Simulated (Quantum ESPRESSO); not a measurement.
# Infrared spectrum of SiC from first principles

Moissanite (SiC), hexagonal, space group P6₃mc (No. 186); a = 3.054 Å and c = 5.012 Å. Zone-centre modes computed with LDA in Quantum ESPRESSO, at the computed lattice constants. Each line is drawn with a width of 8 cm⁻¹, chosen for the plot; the lines are those of transverse modes, and the longitudinal ones of polar modes lie higher.

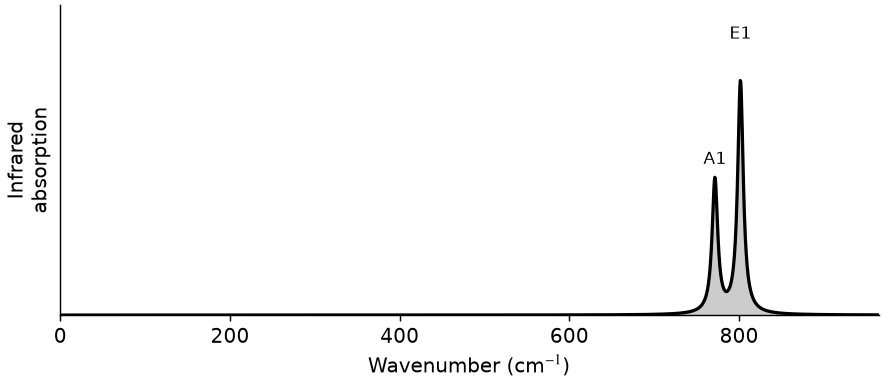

Of the 12 modes at the zone centre three are acoustic. The other 9 lie at six frequencies. In the infrared spectrum the E1 mode at 801.6 cm⁻¹ is the strongest.

```
frequency (cm⁻¹)  modes  infrared (strongest = 100)
           259.0      2                           0
           599.0      1                           0
           768.4      2                           0
           771.5      1                          58
           801.6      2                         100
           843.2      1                           0
```

Measured cost of this study's runs, whether or not they are used above (LDA, SiC, 4 atoms, k-mesh 9×9×6, cutoff 90 Ry), on shared hosts:

| program | run | hardware | wall time |
| --- | --- | --- | --- |
| Quantum ESPRESSO's pw.x | SCF | 8 MPI ranks of Arm Neoverse V1 | 8.5 s |
| Quantum ESPRESSO's ph.x | phonons by linear response | 8 MPI ranks of Arm Neoverse V1 | 2.3 min |
| Quantum ESPRESSO's dynmat.x | zone-centre modes, IR and Raman | 1 thread of Arm Neoverse V1 | 0.46 s |

Each time is that of one step. Some steps read the files of earlier runs, which need not all be listed here.

[This study's Quantum ESPRESSO runs used version 7.5.]
